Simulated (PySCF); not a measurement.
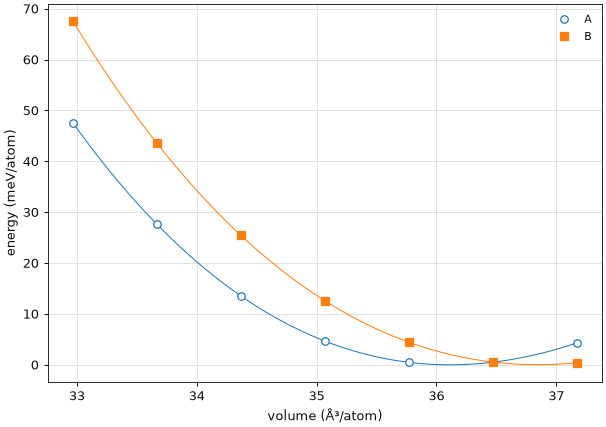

The figure compares two calculations of the energy against volume, each curve from its own zero. The first is for Bi, space group R-3m (No. 166).

The cell holds 2 atoms.

How it was computed, with PySCF 2.14.0: periodic DFT in Gaussian orbitals, no spin polarisation; energies at scaled volumes of the given cell, shape and fractions fixed, counted from the fit's minimum, third-order Birch-Murnaghan fit. Level: PBEsol.

k mesh 7×7×7; occupations Fermi–Dirac; smearing width 0.05 eV; potentials DZVP MOLOPT SR/GTH PBE; density cutoff 50 Ha; program settings basis Bi DZVP-MOLOPT-SR-GTH-q5.

In the second, the level changes from PBEsol to PBE.

> Which of A and B is the second calculation, and what did the change do?

B. The equilibrium volume rises from 36.11 to 36.84 Å³/atom (+2.0 %) and the bulk modulus falls from 46.9 to 43.1 GPa (−8.1 %).

For both, limits of the calculation: spin-orbit coupling left out, heavy elements; shape and atomic fractions are frozen while scaling, which makes layered, chain and framework solids too stiff.

V0 and the bulk modulus come from third-order Birch–Murnaghan fits.

Run times: of two timed runs behind this (inputs of 2 atoms), the shorter needed 10 min of wall time and the longer 16 min, on 4 threads of AMD EPYC (Zen 3) or Arm Neoverse V1. The hosts were shared with other jobs, which can slow a run.
